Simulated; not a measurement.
**The hydrogen interstitial H_i (antibonding, by N) in GaN (P6_3mc) at charge +1**

One charge state (+1) of a hydrogen interstitial in GaN (P6_3mc), run in a cell of 72 host atoms with 1 H put in.

Calculated with an electronic-structure code; plane-wave PAW DFT, r2SCAN; relaxation and single points of a defect supercell at fixed charge in a uniform background.

## Step 1: Set-up

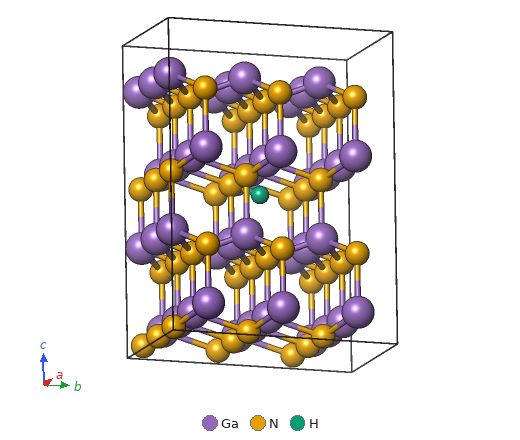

Start, viewed slightly off an axis; gallium purple, nitrogen orange, hydrogen teal. Some periodic images of atoms are drawn too.

The cell holds 73 atoms: 36 Ga, 36 N and 1 H. Cell: a = 9.407 Å, b = 9.407 Å, c = 10.212 Å, α = 90.0°, β = 90.0°, γ = 120.0°. It derives from GaN (space group P6_3mc). Nearest the centre at fractional (0.614, 0.562, 0.405): H73 at 0.00 Å, N35 at 1.01 Å, Ga58 at 1.84 Å, Ga34 at 1.84 Å, Ga33 at 1.86 Å, N67 at 2.38 Å, N43 at 2.38 Å, N60 at 2.72 Å. The cell carries charge +1.

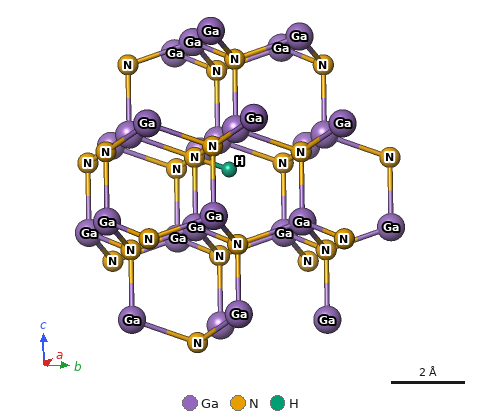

The atoms within 5 Å of the centre.

As a file:

```xyz
73
Lattice="9.4066 0.0000 0.0000 -4.7033 8.1463 0.0000 0.0000 0.0000 10.2121" Properties=species:S:1:pos:R:3 pbc="T T T"
Ga    1.5678    0.9051    2.5485
Ga    0.0000    1.8103    5.1015
N     1.5678    0.9051    4.4724
N     0.0000    1.8103    1.9193
Ga    1.5678    0.9051    7.6545
Ga    0.0000    1.8103   10.2076
N     1.5678    0.9051    9.5785
N     0.0000    1.8103    7.0254
Ga    0.0000    3.6206    2.5485
Ga   -1.5678    4.5257    5.1015
N     0.0000    3.6206    4.4724
N    -1.5678    4.5257    1.9193
Ga    0.0000    3.6206    7.6545
Ga   -1.5678    4.5257   10.2076
N     0.0000    3.6206    9.5785
N    -1.5678    4.5257    7.0254
Ga   -1.5678    6.3360    2.5485
Ga   -3.1355    7.2412    5.1015
N    -1.5678    6.3360    4.4724
N    -3.1355    7.2412    1.9193
Ga   -1.5678    6.3360    7.6545
Ga   -3.1355    7.2412   10.2076
N    -1.5678    6.3360    9.5785
N    -3.1355    7.2412    7.0254
Ga    4.7033    0.9051    2.5485
Ga    3.1355    1.8103    5.1015
N     4.7033    0.9051    4.4724
N     3.1355    1.8103    1.9193
Ga    4.7033    0.9051    7.6545
Ga    3.1355    1.8103   10.2076
N     4.7033    0.9051    9.5785
N     3.1355    1.8103    7.0254
Ga    3.1355    3.6206    2.5485
Ga    1.5678    4.5257    5.1015
N     3.1355    3.6206    4.4724
N     1.5678    4.5257    1.9193
Ga    3.1355    3.6206    7.6545
Ga    1.5678    4.5257   10.2076
N     3.1355    3.6206    9.5785
N     1.5678    4.5257    7.0254
Ga    1.5678    6.3360    2.5485
Ga    0.0000    7.2412    5.1015
N     1.5678    6.3360    4.4724
N     0.0000    7.2412    1.9193
Ga    1.5678    6.3360    7.6545
Ga    0.0000    7.2412   10.2076
N     1.5678    6.3360    9.5785
N     0.0000    7.2412    7.0254
Ga    7.8388    0.9051    2.5485
Ga    6.2710    1.8103    5.1015
N     7.8388    0.9051    4.4724
N     6.2710    1.8103    1.9193
Ga    7.8388    0.9051    7.6545
Ga    6.2710    1.8103   10.2076
N     7.8388    0.9051    9.5785
N     6.2710    1.8103    7.0254
Ga    6.2710    3.6206    2.5485
Ga    4.7033    4.5257    5.1015
N     6.2710    3.6206    4.4724
N     4.7033    4.5257    1.9193
Ga    6.2710    3.6206    7.6545
Ga    4.7033    4.5257   10.2076
N     6.2710    3.6206    9.5785
N     4.7033    4.5257    7.0254
Ga    4.7033    6.3360    2.5485
Ga    3.1355    7.2412    5.1015
N     4.7033    6.3360    4.4724
N     3.1355    7.2412    1.9193
Ga    4.7033    6.3360    7.6545
Ga    3.1355    7.2412   10.2076
N     4.7033    6.3360    9.5785
N     3.1355    7.2412    7.0254
H     3.1355    4.5773    4.1401
```

Screening for the image-charge correction: ε∞ = (5.83, 5.83, 6.02), ε0 = (10.10, 10.10, 11.19), computed on the host (DFPT, PBEsol, on the r2SCAN cell), and a cell off the functional's own equilibrium shifts the ionic part.

The relaxed host is scaled by −1.5 % along all axes; the dielectric constants are those of the unstrained host.

The cell's shortest repeat is 9.4 Å.

## Step 2: Geometry, r2SCAN

Random displacements of about 0.05 Å break the site symmetry at the start, so that the relaxation can reach a distorted minimum if there is one. Forces are taken at one point at (¼, ¼, ¼). The cell holds 1 electron fewer than the neutral one, with a uniform background that keeps it neutral on the whole.

qp1.relax/input.yaml reads:

```yaml
crystal:
  lattice:
    - [9.40657037, 0.0, 0.0]
    - [-4.70328518, 8.1463289, 0.0]
    - [0.0, 0.0, 10.21214828]
  atoms:
    - { symbol: Ga, position: [0.22222222, 0.11111111, 0.24955312] }
    - { symbol: Ga, position: [0.11111111, 0.22222222, 0.49955312] }
    - { symbol: "N", position: [0.22222222, 0.11111111, 0.43794688] }
    - { symbol: "N", position: [0.11111111, 0.22222222, 0.18794688] }
    - { symbol: Ga, position: [0.22222222, 0.11111111, 0.74955312] }
    - { symbol: Ga, position: [0.11111111, 0.22222222, 0.99955312] }
    - { symbol: "N", position: [0.22222222, 0.11111111, 0.93794688] }
    - { symbol: "N", position: [0.11111111, 0.22222222, 0.68794688] }
    - { symbol: Ga, position: [0.22222222, 0.44444444, 0.24955312] }
    - { symbol: Ga, position: [0.11111111, 0.55555556, 0.49955312] }
    - { symbol: "N", position: [0.22222222, 0.44444444, 0.43794688] }
    - { symbol: "N", position: [0.11111111, 0.55555556, 0.18794688] }
    - { symbol: Ga, position: [0.22222222, 0.44444444, 0.74955312] }
    - { symbol: Ga, position: [0.11111111, 0.55555556, 0.99955312] }
    - { symbol: "N", position: [0.22222222, 0.44444444, 0.93794688] }
    - { symbol: "N", position: [0.11111111, 0.55555556, 0.68794688] }
    - { symbol: Ga, position: [0.22222222, 0.77777778, 0.24955312] }
    - { symbol: Ga, position: [0.11111111, 0.88888889, 0.49955312] }
    - { symbol: "N", position: [0.22222222, 0.77777778, 0.43794688] }
    - { symbol: "N", position: [0.11111111, 0.88888889, 0.18794688] }
    - { symbol: Ga, position: [0.22222222, 0.77777778, 0.74955312] }
    - { symbol: Ga, position: [0.11111111, 0.88888889, 0.99955312] }
    - { symbol: "N", position: [0.22222222, 0.77777778, 0.93794688] }
    - { symbol: "N", position: [0.11111111, 0.88888889, 0.68794688] }
    - { symbol: Ga, position: [0.55555556, 0.11111111, 0.24955312] }
    - { symbol: Ga, position: [0.44444444, 0.22222222, 0.49955312] }
    - { symbol: "N", position: [0.55555556, 0.11111111, 0.43794688] }
    - { symbol: "N", position: [0.44444444, 0.22222222, 0.18794688] }
    - { symbol: Ga, position: [0.55555556, 0.11111111, 0.74955312] }
    - { symbol: Ga, position: [0.44444444, 0.22222222, 0.99955312] }
    - { symbol: "N", position: [0.55555556, 0.11111111, 0.93794688] }
    - { symbol: "N", position: [0.44444444, 0.22222222, 0.68794688] }
    - { symbol: Ga, position: [0.55555556, 0.44444444, 0.24955312] }
    - { symbol: Ga, position: [0.44444444, 0.55555556, 0.49955312] }
    - { symbol: "N", position: [0.55555556, 0.44444444, 0.43794688] }
    - { symbol: "N", position: [0.44444444, 0.55555556, 0.18794688] }
    - { symbol: Ga, position: [0.55555556, 0.44444444, 0.74955312] }
    - { symbol: Ga, position: [0.44444444, 0.55555556, 0.99955312] }
    - { symbol: "N", position: [0.55555556, 0.44444444, 0.93794688] }
    - { symbol: "N", position: [0.44444444, 0.55555556, 0.68794688] }
    - { symbol: Ga, position: [0.55555556, 0.77777778, 0.24955312] }
    - { symbol: Ga, position: [0.44444444, 0.88888889, 0.49955312] }
    - { symbol: "N", position: [0.55555556, 0.77777778, 0.43794688] }
    - { symbol: "N", position: [0.44444444, 0.88888889, 0.18794688] }
    - { symbol: Ga, position: [0.55555556, 0.77777778, 0.74955312] }
    - { symbol: Ga, position: [0.44444444, 0.88888889, 0.99955312] }
    - { symbol: "N", position: [0.55555556, 0.77777778, 0.93794688] }
    - { symbol: "N", position: [0.44444444, 0.88888889, 0.68794688] }
    - { symbol: Ga, position: [0.88888889, 0.11111111, 0.24955312] }
    - { symbol: Ga, position: [0.77777778, 0.22222222, 0.49955312] }
    - { symbol: "N", position: [0.88888889, 0.11111111, 0.43794688] }
    - { symbol: "N", position: [0.77777778, 0.22222222, 0.18794688] }
    - { symbol: Ga, position: [0.88888889, 0.11111111, 0.74955312] }
    - { symbol: Ga, position: [0.77777778, 0.22222222, 0.99955312] }
    - { symbol: "N", position: [0.88888889, 0.11111111, 0.93794688] }
    - { symbol: "N", position: [0.77777778, 0.22222222, 0.68794688] }
    - { symbol: Ga, position: [0.88888889, 0.44444444, 0.24955312] }
    - { symbol: Ga, position: [0.77777778, 0.55555556, 0.49955312] }
    - { symbol: "N", position: [0.88888889, 0.44444444, 0.43794688] }
    - { symbol: "N", position: [0.77777778, 0.55555556, 0.18794688] }
    - { symbol: Ga, position: [0.88888889, 0.44444444, 0.74955312] }
    - { symbol: Ga, position: [0.77777778, 0.55555556, 0.99955312] }
    - { symbol: "N", position: [0.88888889, 0.44444444, 0.93794688] }
    - { symbol: "N", position: [0.77777778, 0.55555556, 0.68794688] }
    - { symbol: Ga, position: [0.88888889, 0.77777778, 0.24955312] }
    - { symbol: Ga, position: [0.77777778, 0.88888889, 0.49955312] }
    - { symbol: "N", position: [0.88888889, 0.77777778, 0.43794688] }
    - { symbol: "N", position: [0.77777778, 0.88888889, 0.18794688] }
    - { symbol: Ga, position: [0.88888889, 0.77777778, 0.74955312] }
    - { symbol: Ga, position: [0.77777778, 0.88888889, 0.99955312] }
    - { symbol: "N", position: [0.88888889, 0.77777778, 0.93794688] }
    - { symbol: "N", position: [0.77777778, 0.88888889, 0.68794688] }
    - { symbol: H, position: [0.614274, 0.561881, 0.405413] }
  host:
    repeats: [3, 3, 2]
    atoms:
      - { symbol: Ga, position: [0.66666667, 0.33333333, 0.49910624] }
      - { symbol: Ga, position: [0.33333333, 0.66666667, 0.99910624] }
      - { symbol: "N", position: [0.66666667, 0.33333333, 0.87589376] }
      - { symbol: "N", position: [0.33333333, 0.66666667, 0.37589376] }
total_charge: 1
basis:
  ecutwfc: 500
  xc_grid: 2
hamiltonian:
  xc: r2scan
  pseudopotentials: { kind: paw, paw: { folder: soft_1 } }
kpoints:
  mp_grid: { grid: [1, 1, 1], shift: [0.25, 0.25, 0.25] }
scf:
  occupations: { method: fixed }
  max_iter: 100
output:
  forces: true
  charged_corrections:
    epsilon: [5.83, 5.83, 6.02]
    static_epsilon: [10.1, 10.1, 11.19]
    defect_position: [0.614274, 0.561881, 0.405413]
relax:
  f_tol: 0.02
  max_steps: 80
  random_displacement: { amplitude: 0.05, seed: 7887 }
checkpoint:
  write: "../qp1.relax.run"
  compress: false
  write_wavefunctions: true
  write_every: 100000
```

On the command line:

```
dft run input.yaml --threads 8 --pin off --max-ram 15073MiB --backend cpu --events-out ev --progress --plain --runs-dir out
```

Numbers of over 12 decimals in the logs are rounded to 6 here.

Output:

```text
[... repeated set-up lines and file paths are left out, and long positions are rounded to six places ...]
Engine: dft, aarch64-unknown-linux-gnu
Pseudopotentials: kind: paw
Pseudopotential: Ga, paw, valence charge 13, recommended cutoff 500 eV (meta_gga), soft_1/Ga.paw
Pseudopotential: N, paw, valence charge 5, recommended cutoff 500 eV (meta_gga), soft_1/N.paw
Pseudopotential: H, paw, valence charge 1, recommended cutoff 500 eV (meta_gga), soft_1/H.paw
Functional definition: r2SCAN
  parameter k0 = 0.174
  parameter k1 = 0.065
  parameter a1 = 4.9479
  exchange = r2scan_x(k0 = k0, k1 = k1, a1 = a1)
  correlation = r2scan_c
Crystal: 73 atoms, lattice volume = 782.547 Å³
Basis set: ecut = 500 eV, 19861 PW (Γ), exchange–correlation on 144×144×150 points (8 copies of the dense FFT grid, shifted against one another)
Bands: 397, of which v1, the nominal top of the filled ones, is band 324 counted from 1 (323 counted from 0)
Symmetry: 1 space group operations
k-points: 1
Non-local potential: Ga, projectors of the file, l = 0: 2, l = 1: 2, l = 2: 3, l = 3: 1
Non-local potential: N, projectors of the file, l = 0: 2, l = 1: 2, l = 2: 1
Non-local potential: H, projectors of the file, l = 0: 2, l = 1: 1
PAW form: soft (Blöchl's): semilocal exchange-correlation on the pseudo side does not see the compensation charge
PAW frozen core: Ga, regenerated for the run's functional (the file was generated under x = pbe(κ = 0.804, μ = 0.219515), c = pbe(β = 0.066725))
PAW frozen core: N, regenerated for the run's functional (the file was generated under x = pbe(κ = 0.804, μ = 0.219515), c = pbe(β = 0.066725))
PAW one-centre angular grid: Ga, 590 points (default); XC on 160 Gauss nodes
PAW one-centre angular grid: N, 302 points (default); XC on 160 Gauss nodes
PAW one-centre angular grid: H, 302 points (default); XC on 160 Gauss nodes
Initial density: superposition of atomic densities (chi_scale 0.1, normalization cell, long waves kept (reshape's long-wave potential 0.05 eV rms))
Initial wavefunctions: pseudopotential atomic-orbital guess
Functional: x = r2scan, c = r2scan; τ floored in thin density (d = 2e-4 eV/Å³)
SCF iter   1: F=—  HF=-150394.866224 eV  |F-HF|=—  |Δ(HF+E_count)|=         —  Δρ=1.26e-1  dr2=9.94e1  dr2_τ=1.16e1  ethr=3.10e-3  ⟨swp⟩=4.0  Hψ=1059  notcnv=0  defer=69
preconditioner: auto → Resta (q_TF=auto, 2.644 Å⁻¹)  ε∞=4.4  [insulator: Δε(μ)=4.751 eV  Ē_g=18.378 eV  n_scr=236 (ndim 8)  ℏωp=33.8 eV  f_vac=0.000  ε∞_Penn≈4.4]
SCF iter   2: F=—  HF=-150372.833749 eV  |F-HF|=—  |Δ(HF+E_count)|=    2.20e1  Δρ=5.48e-2  dr2=1.37e1  dr2_τ=1.40e0  ethr=3.10e-3  ⟨swp⟩=3.0  Hψ=763  notcnv=0  defer=71
SCF iter   3: F=—  HF=-150373.987487 eV  |F-HF|=—  |Δ(HF+E_count)|=    1.15e0  Δρ=1.88e-2  dr2=2.10e0  dr2_τ=1.33e-1  ethr=2.11e-3  ⟨swp⟩=2.0  Hψ=543  notcnv=0  defer=70
SCF iter   4: F=—  HF=-150373.879426 eV  |F-HF|=—  |Δ(HF+E_count)|=   1.08e-1  Δρ=4.11e-3  dr2=7.85e-2  dr2_τ=4.77e-3  ethr=3.24e-4  ⟨swp⟩=4.0  Hψ=656  notcnv=0  defer=71
SCF iter   5: F=—  HF=-150373.930907 eV  |F-HF|=—  |Δ(HF+E_count)|=   5.15e-2  Δρ=1.87e-3  dr2=2.52e-2  dr2_τ=3.26e-3  ethr=1.21e-5  ⟨swp⟩=3.0  Hψ=765  notcnv=0  defer=71
SCF iter   6: F=—  HF=-150373.921227 eV  |F-HF|=—  |Δ(HF+E_count)|=   9.68e-3  Δρ=3.78e-4  dr2=1.20e-3  dr2_τ=4.97e-5  ethr=3.89e-6  ⟨swp⟩=3.0  Hψ=765  notcnv=0  defer=71
SCF iter   7: F=—  HF=-150373.921203 eV  |F-HF|=—  |Δ(HF+E_count)|=   2.41e-5  Δρ=1.44e-4  dr2=1.14e-4  dr2_τ=1.63e-5  ethr=1.85e-7  ⟨swp⟩=2.0  Hψ=756  notcnv=0  defer=71
SCF iter   8: F=—  HF=-150373.921257 eV  |F-HF|=—  |Δ(HF+E_count)|=   5.44e-5  Δρ=6.12e-5  dr2=2.77e-5  dr2_τ=1.48e-6  ethr=1.76e-8  ⟨swp⟩=3.0  Hψ=654  notcnv=0  defer=71
SCF iter   9: F=-150373.921260 eV  HF=-150373.921263 eV  |F-HF|=2.51e-6  |Δ(HF+E_count)|=   5.64e-6  Δρ=2.19e-5  dr2=3.88e-6  dr2_τ=3.91e-7  ethr=1.54e-9  ⟨swp⟩=4.0  Hψ=1275  notcnv=0
SCF 1 converged in 9 iterations: F = -150373.921260 eV  dr2 = 3.88e-6
  greatest PAW one-centre occupation: 0.995 electrons in one spin orbital (limit 2), on the Ga atom at site 33 (counted from 0), in its partial waves of l = 2
relax step   1: F+E_penalty+E_count = -150373.92126012 eV  Δ(F+E_penalty+E_count) = +0.000e0 eV  max|allowed force component| = 4.128e0 eV/Å  Δτ_max = 0.0000 Å  (9 SCF iters, dr2 threshold 1.00e-5 eV, accepted)
[...]
relax step   2: F+E_penalty+E_count = -150376.02964142 eV  Δ(F+E_penalty+E_count) = -2.108e0 eV  max|allowed force component| = 1.459e0 eV/Å  Δτ_max = 0.1297 Å  (6 SCF iters, dr2 threshold 1.00e-4 eV, accepted)
relax step   3: F+E_penalty+E_count = -150376.08028079 eV  Δ(F+E_penalty+E_count) = -5.064e-2 eV  max|allowed force component| = 8.030e0 eV/Å  Δτ_max = 0.1317 Å  (6 SCF iters, dr2 threshold 1.00e-4 eV, accepted)
relax step   4: F+E_penalty+E_count = -150376.61086843 eV  Δ(F+E_penalty+E_count) = -5.306e-1 eV  max|allowed force component| = 7.011e-1 eV/Å  Δτ_max = 0.1612 Å  (5 SCF iters, dr2 threshold 1.00e-4 eV, accepted)
relax step   5: F+E_penalty+E_count = -150376.62526262 eV  Δ(F+E_penalty+E_count) = -1.439e-2 eV  max|allowed force component| = 6.684e-2 eV/Å  Δτ_max = 0.0351 Å  (5 SCF iters, dr2 threshold 3.07e-5 eV, accepted)
relax step   6: F+E_penalty+E_count = -150376.62784499 eV  Δ(F+E_penalty+E_count) = -2.582e-3 eV  max|allowed force component| = 5.356e-2 eV/Å  Δτ_max = 0.0215 Å  (7 SCF iters, accepted)
[...]
relax step   7: F+E_penalty+E_count = -150376.62860625 eV  Δ(F+E_penalty+E_count) = -7.613e-4 eV  max|allowed force component| = 1.233e-2 eV/Å  Δτ_max = 0.0081 Å  (6 SCF iters, accepted)
NSCF: frozen V_eff on 1 k-points
the band table was solved once a step of the walk had ended and its energy, with any forces and stress, was formed, with the checks that follow a solve (1524 applications of the Hamiltonian). They found nothing against the state; [...]
iter 1 solved again at ethr=6.38e-12 eV; its pass at ethr=3.10e-3 eV (dr2=4.14e-8 eV) is discarded
SCF iter   1: F=—  HF=-150376.628606 eV  |F-HF|=—  |Δ(HF+E_count)|=         —  Δρ=2.62e-6  dr2=4.13e-8  dr2_τ=3.38e-9  ethr=6.38e-12  ⟨swp⟩=2.0  Hψ=1405  notcnv=0
SCF iter   2: F=-150376.628606 eV  HF=-150376.628606 eV  |F-HF|=3.87e-9  |Δ(HF+E_count)|=   1.54e-8  Δρ=1.10e-6  dr2=9.26e-9  dr2_τ=5.49e-10  ethr=6.37e-12  ⟨swp⟩=4.0  Hψ=1271  notcnv=0
SCF 8 converged in 2 iterations: F = -150376.628606 eV  dr2 = 9.26e-9
NSCF: frozen V_eff on 1 k-points
the band table was solved once a step of the walk had ended and its energy, with any forces and stress, was formed, with the checks that follow a solve (1115 applications of the Hamiltonian). They found nothing against the state; [...]
SCF converged after 2 iterations
Free energy (F): -150376.628606 eV
Harris-Foulkes:  -150376.628606 eV  (|F-HF|=3.87e-9)
Internal energy: -150376.628606 eV  (E = F + TS)
E sigma→0 (E₀):  -150376.628606 eV
Fermi energy:    9.865712 eV
--- Per-component energies (eV) ---
  E_band       = -134.405185
  E_kinetic    = 8731.829382
  E_local      = -49677.692958  (includes V_loc(G=0)·N_el)
  E_nonlocal   = -1904.856624
  E_hartree    = 31899.943405
  E_xc         = -4197.517448
  E_vxc        = -5077.497125  (∫ρ·V_xc dr)
  E_paw        = -77096.758821  (= ΣΔE_a)
  E_vpaw       = -16281.887699  (= ΣTr[D̂ρ^β])
  E_aug_tail   = 0.000926  (compensation charges beyond the density's cutoff)
  E_vtau       = 275.811670  (kinetic-family band-sum trace: ∫τ·v_τ [+ j·A + Jᵃ·Aᵃ] dr)
  E_ewald      = -58107.001783
  E_core_change = -24.574685  (= ΣΔE_core)
  E_smearing   = -0.000000  (= −TS)
  E_closure    = -0.000000  (closes the sum)
  E_deformation_potential = 18.972181  (in the stress; not in F)
  Σ components = -150376.628606   (vs F -150376.628606, Δ=0.00e0)
--- Forces (eV/Å), atoms counted from 1 ---
  atom   1  Ga     0.00123044     0.00066030    -0.00084551
  atom   2  Ga     0.00147885     0.00045839    -0.00094704
  [... 30 atoms left out ...]
  atom  33  Ga    -0.00111778     0.00102506    -0.00557428
  atom  34  Ga     0.00510762    -0.00064694    -0.00227328
  atom  35  N     -0.01086641    -0.00770088     0.01239648
  atom  36  N      0.00123069     0.00004641     0.00009533
  [... 6 atoms left out ...]
  atom  43  N     -0.00021179     0.00003416    -0.00040237
  [... 14 atoms left out ...]
  atom  58  Ga     0.00089733     0.00113696     0.00183708
  [... 1 atom left out ...]
  atom  60  N     -0.00013353     0.00041211     0.00199272
  [... 5 atoms left out ...]
  atom  66  Ga     0.00109832     0.00044492    -0.00060580
  atom  67  N     -0.00162892     0.00046467    -0.00207466
  [... 5 atoms left out ...]
  atom  73  H      0.00765651     0.00265494    -0.00918967
  max |Σ_I F_I| component: 4.36e-3 eV/Å
--- Charged-cell corrections in eV (Makov–Payne, q = +1.000 e, ε = [10.100, 10.100, 11.190]) ---
  F (periodic)     = -150376.628606  (uncorrected; the corrections below are reported, never added to it)
  E_corr1          = +0.213073  (monopole, q²α_M/2ε̄L, of the cell on which ε is isotropic)
  F Makov-Payne    = -150376.415533  (F + E_corr1; no measured alignment; for a localised charge, not one spread in a band: unchecked)
  no potential alignment in this run, which stands beside a crystal: run the host's input off dft write-host-input, and read the two finished runs by dft place-levels (neither reads a slab, a wire or a sheet, whose cell leaves a vacuum)
--- Band table (eV) ---
  k-point 0: bands = ["-7.7928", "-6.7386", "-6.5478", "-6.5136", [... 389 left out ...] "19.6206", "19.6433", "19.8114", "19.9422"]
--- Relaxed structure (7 steps of the walk, 7 accepted, 0 SCFs on fresh bases) ---
  F+E_penalty+E_count = -150376.62860625 eV   max|allowed force component| = 1.233e-2 eV/Å
  atoms:
    - { symbol: Ga, position: [0.220415, 0.108760, 0.248562] }
    - { symbol: Ga, position: [0.108766, 0.221002, 0.500629] }
    [... 30 atoms left out ...]
    - { symbol: Ga, position: [0.552860, 0.436932, 0.235883] }
    - { symbol: Ga, position: [0.431672, 0.557560, 0.507839] }
    - { symbol: N, position: [0.564435, 0.460240, 0.434284] }
    - { symbol: N, position: [0.444022, 0.553227, 0.188119] }
    [... 6 atoms left out ...]
    - { symbol: N, position: [0.554305, 0.775888, 0.438841] }
    [... 14 atoms left out ...]
    - { symbol: Ga, position: [0.793455, 0.557643, 0.507898] }
    [... 1 atom left out ...]
    - { symbol: N, position: [0.777910, 0.553417, 0.187938] }
    [... 5 atoms left out ...]
    - { symbol: Ga, position: [0.777474, 0.888222, 0.501410] }
    - { symbol: N, position: [0.888196, 0.775898, 0.438601] }
    [... 5 atoms left out ...]
    - { symbol: H, position: [0.624703, 0.580758, 0.402622] }
```

Run time: 96 s. Hardware: 8 threads of Arm Neoverse V2, shared host; peak memory 2.7 GiB.

[end of part 1 of 2]

[Logs are printed without paths, hosts, clocks, repeated set-up lines and the standing remarks that a program may print on its own settings, such as how far it seeks lower states.]

[Hosts, paths, dates, database ids (printed as entryN), source tags and the programs' standing remarks are cut or masked in the printed files.]

[A defect's name tells the site on which it was built; relaxed atoms can leave that site.]

[For some hosts the program warned that the k-mesh of the response run may be too coarse for force constants and the static dielectric constant; such warnings are not shown here.]
